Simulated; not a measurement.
# From PBE to G0W0: Ta3N5 (Cmcm)

Wanted: the gap of Ta3N5 (Cmcm) with a many-body correction, and the time that it takes.

Method: PBE, then G0W0 on it, plane waves, PAW.

**1. The structure**

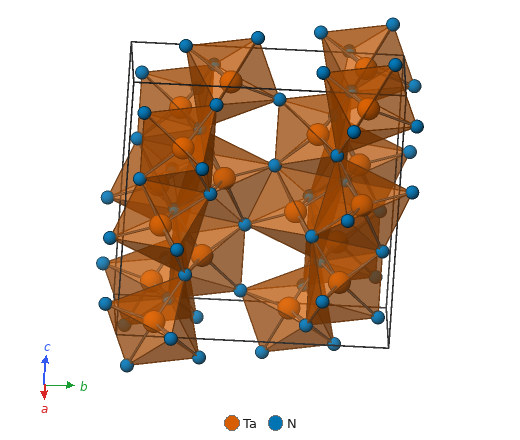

Start, viewed slightly off an axis; tantalum orange, nitrogen blue. This picture shows the conventional cell, with its axes. Some periodic images of atoms are drawn too.

As a file:

```cif
data_structure
_symmetry_space_group_name_H-M 'Cmcm'
_symmetry_Int_Tables_number 63
_cell_length_a 3.8862
_cell_length_b 10.2118
_cell_length_c 10.2624
_cell_angle_alpha 90.000
_cell_angle_beta 90.000
_cell_angle_gamma 90.000
_cell_volume 407.26
loop_
_atom_site_label
_atom_site_type_symbol
_atom_site_symmetry_multiplicity
_atom_site_Wyckoff_symbol
_atom_site_fract_x
_atom_site_fract_y
_atom_site_fract_z
_atom_site_occupancy
Ta1 Ta 4 c 0.00000 0.19710 0.75000 1
Ta2 Ta 8 f 0.00000 0.13455 0.05906 1
N1 N 4 c 0.50000 0.26322 0.75000 1
N2 N 8 f 0.00000 0.04701 0.61949 1
N3 N 8 f 0.00000 0.30862 0.57378 1
```

The cell and positions come from the Crystallography Open Database and are kept as given unless a step says otherwise. Spin-orbit coupling is left out unless a step names it. The default PAW set here is soft_2. Its files were made with PBE.

**2. Bands along the symmetry lines**

Levels along a band path and on the mesh show where this functional puts the band edges.

This step: DFT, PBE, plane waves, PAW.

input.yaml reads:

```yaml
crystal:
  lattice:
    - [1.9431, -5.1059, 0.0]
    - [1.9431, 5.1059, 0.0]
    - [0.0, 0.0, 10.2624]
  atoms:
    - { symbol: Ta, position: [0.8029, 0.1971, 0.25] }
    - { symbol: Ta, position: [0.1971, 0.8029, 0.75] }
    - { symbol: Ta, position: [0.86545, 0.13455, 0.55906] }
    - { symbol: Ta, position: [0.13455, 0.86545, 0.05906] }
    - { symbol: Ta, position: [0.13455, 0.86545, 0.44094] }
    - { symbol: Ta, position: [0.86545, 0.13455, 0.94094] }
    - { symbol: "N", position: [0.23678, 0.76322, 0.25] }
    - { symbol: "N", position: [0.76322, 0.23678, 0.75] }
    - { symbol: "N", position: [0.95299, 0.04701, 0.11949] }
    - { symbol: "N", position: [0.04701, 0.95299, 0.61949] }
    - { symbol: "N", position: [0.04701, 0.95299, 0.88051] }
    - { symbol: "N", position: [0.95299, 0.04701, 0.38051] }
    - { symbol: "N", position: [0.69138, 0.30862, 0.07378] }
    - { symbol: "N", position: [0.30862, 0.69138, 0.57378] }
    - { symbol: "N", position: [0.30862, 0.69138, 0.92622] }
    - { symbol: "N", position: [0.69138, 0.30862, 0.42622] }
kpoints:
  mp_grid: { grid: [6, 6, 2] }
  band_path:
    path:
      - [[0.0, 0.0, 0.0], [-0.5, 0.5, 0.0], [-0.2862064298043, 0.7137935701957, 0.0]]
      - [[0.2862064298043, 0.2862064298043, 0.0], [0.0, 0.0, 0.0], [0.0, 0.0, 0.5], [0.2862064298043, 0.2862064298043, 0.5]]
      - [[-0.2862064298043, 0.7137935701957, 0.5], [-0.5, 0.5, 0.5], [-0.5, 0.5, 0.0]]
      - [[0.0, 0.0, 0.0], [-3.93196050982e-18, 0.5, 0.0], [-3.93196050982e-18, 0.5, 0.5], [0.0, 0.0, 0.5], [-0.5, 0.5, 0.5]]
    npoints: 10
hamiltonian:
  xc: pbe
scf:
  occupations: { method: fermi_dirac, width: 0.02 }
  n_extra_bands: 9
output:
  forces: true
  stress: true
  eigenvalues: true
  write_density: true
  write_potential: true
  elf: true
  volumetric_format: npy
```

Started as:

```bash
$ dft run input.yaml --threads 3 --pin off --max-ram 64512MiB --backend cuda --events-out ev --progress --plain --runs-dir out --devices 1 --max-vram 24GiB  # rebuilt from the run's record
```

Numbers of over 12 decimals in the logs are rounded to 6 here.

The log of the run:

```text
scf.n_extra_bands = 9 over 64 filled bands (N_el = 128.0): the run solves 73 bands
GPUs: using 1 of 1 available (devices: 1).
Engine: dft, x86_64-unknown-linux-gnu
Pseudopotentials: kind: paw
Pseudopotential: Ta, paw, valence charge 13, recommended cutoff 420 eV (normal), Ta.paw
Pseudopotential: N, paw, valence charge 5, recommended cutoff 420 eV (normal), N.paw
Functional definition: PBE
  parameter kappa = 0.804
  parameter beta = 0.066725
  exchange = pbe_x(kappa = kappa, mu = beta*pi^2/3)
  correlation = pbe_c(beta = beta)
device memory: the entry about to start is reckoned to put 4.9 GiB on a device that reports 76.8 GiB free (of which the cap on the GPU budget leaves the run 24.0 GiB)
GPU FFT provider: cuFFT
GPU libraries: cuBLAS 13.8.2, cuFFT 12.4.0, cuSOLVER 12.3.4
Crystal: 16 atoms, lattice volume = 203.632 Å³
Basis set: ecut = 420 eV, 3985 PW (Γ), exchange–correlation on 80×80×144 points (8 copies of the dense FFT grid, shifted against one another)
Bands: 73, of which v1, the nominal top of the filled ones, is band 64 counted from 1 (63 counted from 0)
Symmetry: 8 space group operations
Space group: Cmcm (ITA 63), of the structure as read, at distance tolerance 5.9e-5 Å
k-points: 26 of 72
Non-local potential: Ta, projectors of the file, l = 0: 3, l = 1: 2, l = 2: 2, l = 3: 1
Non-local potential: N, projectors of the file, l = 0: 2, l = 1: 2, l = 2: 1
PAW form: soft (Blöchl's): semilocal exchange-correlation on the pseudo side does not see the compensation charge
PAW one-centre angular grid: Ta, 590 points (default); XC on 64 Gauss nodes
PAW one-centre angular grid: N, 110 points (default); XC on 64 Gauss nodes
Initial density: superposition of atomic densities (neutral atoms: chi_scale 0, normalization atom), corrected by the library's trained network
Initial wavefunctions: pseudopotential atomic-orbital guess
GPU buffer pool allocated for 115200 grid points (all kernels)
GPU transforms: local potential and band sums: pruned to the plane-wave sphere, on 40×40×72
Functional: x = pbe(κ = 0.804, μ = 0.219515), c = pbe(β = 0.066725)
SCF iter   1: F=—  HF=-63450.188673 eV  |F-HF|=—  |Δ(HF+E_count)|=         —  Δρ=7.33e-3  dr2=9.53e-2  ethr=1.77e-3  ⟨swp⟩=7.9  Hψ=7810  notcnv=0
preconditioner: auto → Resta (q_TF=auto, 2.525 Å⁻¹)  ε∞=8.1  [insulator: Δε(μ)=1.334 eV  Ē_g=8.735 eV  σ=0.020 eV  W_gap=1.00  n_scr=56 (ndim 8)  ℏωp=23.3 eV  f_vac=0.062  D(μ)=0.00/eV (n_scr^D=0)  ε∞_Penn≈8.1]
SCF iter   2: F=—  HF=-63450.171082 eV  |F-HF|=—  |Δ(HF+E_count)|=   1.76e-2  Δρ=3.47e-3  dr2=1.12e-2  ethr=7.44e-5  ⟨swp⟩=2.9  Hψ=3412  notcnv=0  defer=26
SCF iter   3: F=—  HF=-63450.171731 eV  |F-HF|=—  |Δ(HF+E_count)|=   6.49e-4  Δρ=1.58e-3  dr2=3.16e-3  ethr=8.76e-6  ⟨swp⟩=2.4  Hψ=2841  notcnv=0  defer=26
SCF iter   4: F=—  HF=-63450.171598 eV  |F-HF|=—  |Δ(HF+E_count)|=   1.33e-4  Δρ=2.45e-4  dr2=1.11e-4  ethr=2.47e-6  ⟨swp⟩=2.1  Hψ=2931  notcnv=0  defer=26
SCF iter   5: F=—  HF=-63450.171638 eV  |F-HF|=—  |Δ(HF+E_count)|=   3.97e-5  Δρ=1.34e-4  dr2=5.36e-5  ethr=8.65e-8  ⟨swp⟩=2.0  Hψ=2912  notcnv=0  defer=26
SCF iter   6: F=—  HF=-63450.172003 eV  |F-HF|=—  |Δ(HF+E_count)|=   3.65e-4  Δρ=3.85e-5  dr2=3.85e-6  ethr=4.18e-8  ⟨swp⟩=2.0  Hψ=2888  notcnv=0  defer=26
SCF iter   7: F=—  HF=-63450.172005 eV  |F-HF|=—  |Δ(HF+E_count)|=   2.43e-6  Δρ=1.13e-5  dr2=2.90e-7  ethr=3.01e-9  ⟨swp⟩=2.0  Hψ=2892  notcnv=0  defer=26
SCF iter   8: F=-63450.172006 eV  HF=-63450.172006 eV  |F-HF|=3.31e-8  |Δ(HF+E_count)|=   4.23e-7  Δρ=2.66e-6  dr2=2.42e-8  ethr=7.81e-11  ⟨swp⟩=16.3  Hψ=15632  notcnv=0
SCF 1 converged in 8 iterations: F = -63450.172006 eV  dr2 = 2.42e-8
  greatest PAW one-centre occupation: 0.999 electrons in one spin orbital (limit 2), on the Ta atom at site 5 (counted from 0), in its partial waves of l = 0
device memory: the entry about to start is reckoned to put 4.7 GiB on a device that reports 73.8 GiB free (of which the cap on the GPU budget leaves the run 24.0 GiB)
NSCF: frozen V_eff on 114 k-points
SCF converged after 8 iterations
Free energy (F): -63450.172006 eV
Harris-Foulkes:  -63450.172006 eV  (|F-HF|=3.31e-8)
Internal energy: -63450.172006 eV  (E = F + TS)
E sigma→0 (E₀):  -63450.172006 eV
Fermi energy:    12.590168 eV
--- Per-component energies (eV) ---
  E_band       = -990.958748
  E_kinetic    = 3498.283872
  E_local      = -7472.646107  (includes V_loc(G=0)·N_el)
  E_nonlocal   = 543.951477
  E_hartree    = 2648.556021
  E_xc         = -1911.623534
  E_vxc        = -1987.488823  (∫ρ·V_xc dr)
  E_paw        = -51653.256980  (= ΣΔE_a)
  E_vpaw       = -870.177458  (= ΣTr[D̂ρ^β])
  E_aug_tail   = 0.001783  (compensation charges beyond the density's cutoff)
  E_ewald      = -9103.438537
  E_smearing   = -0.000000  (= −TS)
  E_closure    = 0.000000  (closes the sum)
  Σ components = -63450.172006   (vs F -63450.172006, Δ=0.00e0)
--- Forces (eV/Å), atoms counted from 1 ---
  atom   1  Ta    -0.00000000     0.09709237    -0.00000000
  atom   2  Ta     0.00000000    -0.09709237     0.00000000
  atom   3  Ta     0.00000000    -0.12345533     0.12590108
  atom   4  Ta    -0.00000000     0.12345533     0.12590108
  atom   5  Ta    -0.00000000     0.12345533    -0.12590108
  atom   6  Ta     0.00000000    -0.12345533    -0.12590108
  atom   7  N     -0.00000000    -0.03161957     0.00000000
  atom   8  N      0.00000000     0.03161957     0.00000000
  atom   9  N     -0.00000000    -0.14685571     0.04798513
  atom  10  N      0.00000000     0.14685571     0.04798513
  atom  11  N      0.00000000     0.14685571    -0.04798513
  atom  12  N     -0.00000000    -0.14685571    -0.04798513
  atom  13  N     -0.00000000     0.09609501    -0.07697255
  atom  14  N      0.00000000    -0.09609501    -0.07697255
  atom  15  N      0.00000000    -0.09609501     0.07697255
  atom  16  N     -0.00000000     0.09609501     0.07697255
  max |Σ_I F_I| component: 8.33e-17 eV/Å
--- Stress (GPa, compression-positive) ---
        4.602414      -0.000000      -0.000000
       -0.000000       5.653731       0.000000
       -0.000000       0.000000       5.759655
  P = ⅓ Tr σ = 5.3386 GPa (53.386 kbar)
--- Band table (eV; the first three rows and the last of 26) ---
  k-point 0: bands = [... 60 lower, 11.1409, 11.4464, 11.6748, 11.9435, 13.4484, 13.7584, 14.1471, 14.4595, ... 5 higher]
  k-point 1: bands = [... 60 lower, 11.2443, 11.2443, 11.4149, 11.4149, 13.6313, 13.6313, 14.5226, 14.5226, ... 5 higher]
  k-point 2: bands = [... 60 lower, 11.0672, 11.2814, 11.3669, 11.8445, 14.0272, 14.1670, 14.3321, 14.7229, ... 5 higher]
  k-point 25: bands = [... 60 lower, 10.7783, 10.7783, 11.3658, 11.3658, 13.5790, 13.5790, 14.7005, 14.7005, ... 5 higher]
```

It took 14 s on 1 × NVIDIA H100 80GB HBM3 (shared by 3 runs) with 3 threads of AMD EPYC 7R13 (Zen 3), shared host; peak memory 1.1 GiB.

In the SCF lines HF is the Harris–Foulkes energy and dr2 the Hartree energy of the density residual, in eV; the loop may stop once dr2 is under the threshold and the program's other checks hold. Hψ counts applications of the Hamiltonian.

This step gave:

```yaml
pressure: 5.339 GPa
filled_bands: 64
gap: 1.212 eV
valence_top_at: k = (0.143, 0.143, 0.000)
conduction_bottom_at: Y
least_direct_gap: 1.479 eV
```

Over mesh and path the gap is 1.212 eV, from k = (0.143, 0.143, 0.000) to k = (-0.500, 0.500, 0.000). The least direct gap found is 1.479 eV, at k = (-0.250, 0.250, 0.000). On the 6×6×2 mesh alone the same run gives 1.262 eV, so that mesh misses an edge of PBE: 1.262 − 1.212 = +0.050 eV. The pressure in this cell is 5 GPa; the cell is kept.

The electronic bands at the labelled points (eV, zero at the top of the highest nominally filled band):

| point | band 61 | band 62 | band 63 | band 64 | band 65 | band 66 | band 67 | band 68 |
| --- | --- | --- | --- | --- | --- | --- | --- | --- |
| Γ | -0.86 | -0.55 | -0.32 | -0.06 | 1.45 | 1.76 | 2.15 | 2.46 |
| Y | -1.00 | -0.97 | -0.83 | -0.35 | 1.21 | 1.87 | 2.35 | 2.96 |
| C0 | -1.48 | -1.15 | -0.90 | -0.52 | 1.87 | 2.33 | 2.35 | 2.76 |
| jump to Σ0 | -1.48 | -1.15 | -0.90 | -0.52 | 1.87 | 2.33 | 2.35 | 2.76 |
| Γ | -0.86 | -0.55 | -0.32 | -0.06 | 1.45 | 1.76 | 2.15 | 2.46 |
| Z | -0.76 | -0.76 | -0.58 | -0.58 | 1.63 | 1.63 | 2.52 | 2.52 |
| A0 | -1.21 | -1.21 | -1.03 | -1.03 | 2.38 | 2.38 | 2.75 | 2.75 |
| jump to E0 | -1.21 | -1.21 | -1.03 | -1.03 | 2.38 | 2.38 | 2.75 | 2.75 |
| T | -1.22 | -1.22 | -0.63 | -0.63 | 1.58 | 1.58 | 2.70 | 2.70 |
| Y | -1.00 | -0.97 | -0.83 | -0.35 | 1.21 | 1.87 | 2.35 | 2.96 |
| jump to Γ | -0.86 | -0.55 | -0.32 | -0.06 | 1.45 | 1.76 | 2.15 | 2.46 |
| S | -1.11 | -1.08 | -0.62 | -0.42 | 1.77 | 1.82 | 2.65 | 2.94 |
| R | -0.79 | -0.79 | -0.56 | -0.56 | 1.98 | 1.98 | 2.71 | 2.71 |
| Z | -0.76 | -0.76 | -0.58 | -0.58 | 1.63 | 1.63 | 2.52 | 2.52 |
| T | -1.22 | -1.22 | -0.63 | -0.63 | 1.58 | 1.58 | 2.70 | 2.70 |

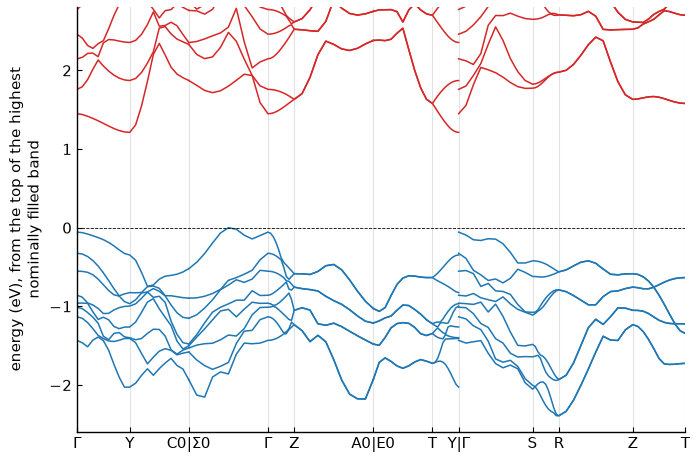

Electronic bands along the path; lines of filled and empty bands in two colours.

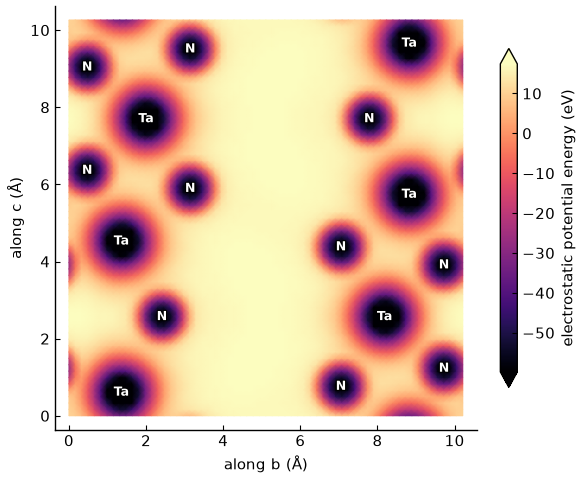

Electrostatic potential energy in the bc plane of the conventional cell at fractional x = 0.000, with atoms of Ta and N within 0.2 Å of it. With pseudopotentials it is smooth inside the atoms' cores, unlike the true potential.

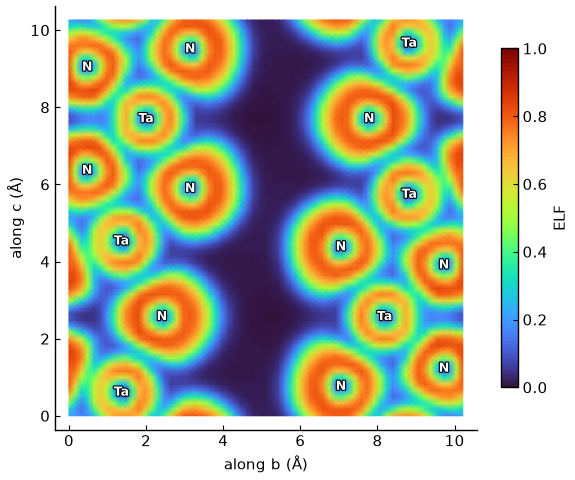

ELF in the bc plane of the conventional cell at fractional x = 0.000, with atoms of Ta and N within 0.2 Å of it. It is the smooth field of the valence electrons, not physical close to the nuclei.

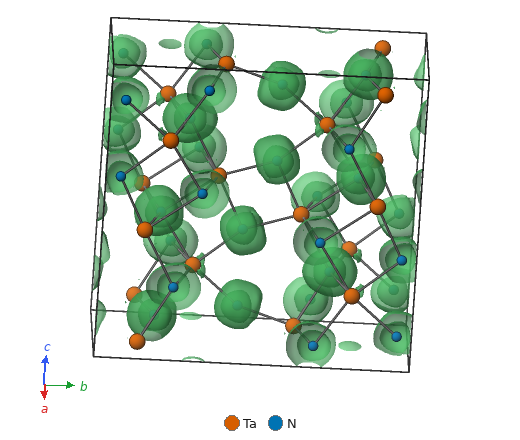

Surface of ELF = 0.76.

[end of part 1 of 3]

[Paths, hosts, dates, memory and timing lines, banners, echoed tables and standing remarks are left out of the program output.]

[Logs are printed without paths, hosts, clocks, repeated set-up lines and the standing remarks that a program may print on its own settings, such as how far it seeks lower states.]

[Runs of the session that timed out or met a known fault of the program may be left out.]

[Cells called generated may have been cut or substituted from an entry of the Crystallography Open Database or the Materials Project.]

[Hosts, paths, dates, database ids (printed as entryN), source tags and the programs' standing remarks are cut or masked in the printed files.]

[Where an RPA ε∞ is given, it is that of the G0W0 mesh and is not shown converged in it. Names of k-points follow the symmetry that the program found, which can be lower than the space group named. Band edges on a path are those of the sampled points; other points can move an edge, and change direct to indirect where valleys lie close.]

[Hybrid gaps are those of their k-mesh and are not shown converged in it.]
